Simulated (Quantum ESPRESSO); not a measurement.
# How the atoms sit in LaMg₂

LaMg₂ in the cubic space group Fd3̄m, a = 8.680 Å. Cell and atoms were relaxed with PBEsol in Quantum ESPRESSO.

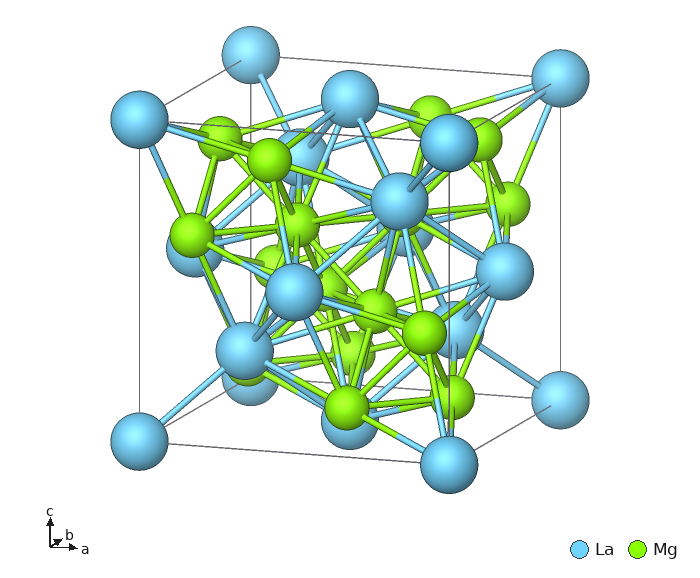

The frame is the conventional cell.

Each La has four La neighbours, 3.76 Å away, at the corners of a regular tetrahedron. Around each Mg lie six La and six Mg, at the corners of a distorted icosahedron, six at 3.07 Å and six at 3.60 Å.

With 8 formula units in a cell of 653.9 Å³ the density is 3.81 g/cm³.

Cost of the run (Quantum ESPRESSO's pw.x, cell relaxation, PBEsol, LaMg2, 6 atoms, k-mesh 6×6×6, cutoff 612.3 eV): 4.3 min of wall time on 4 MPI ranks of Arm Neoverse V2, shared host.

[This study's Quantum ESPRESSO runs used version 7.5.]
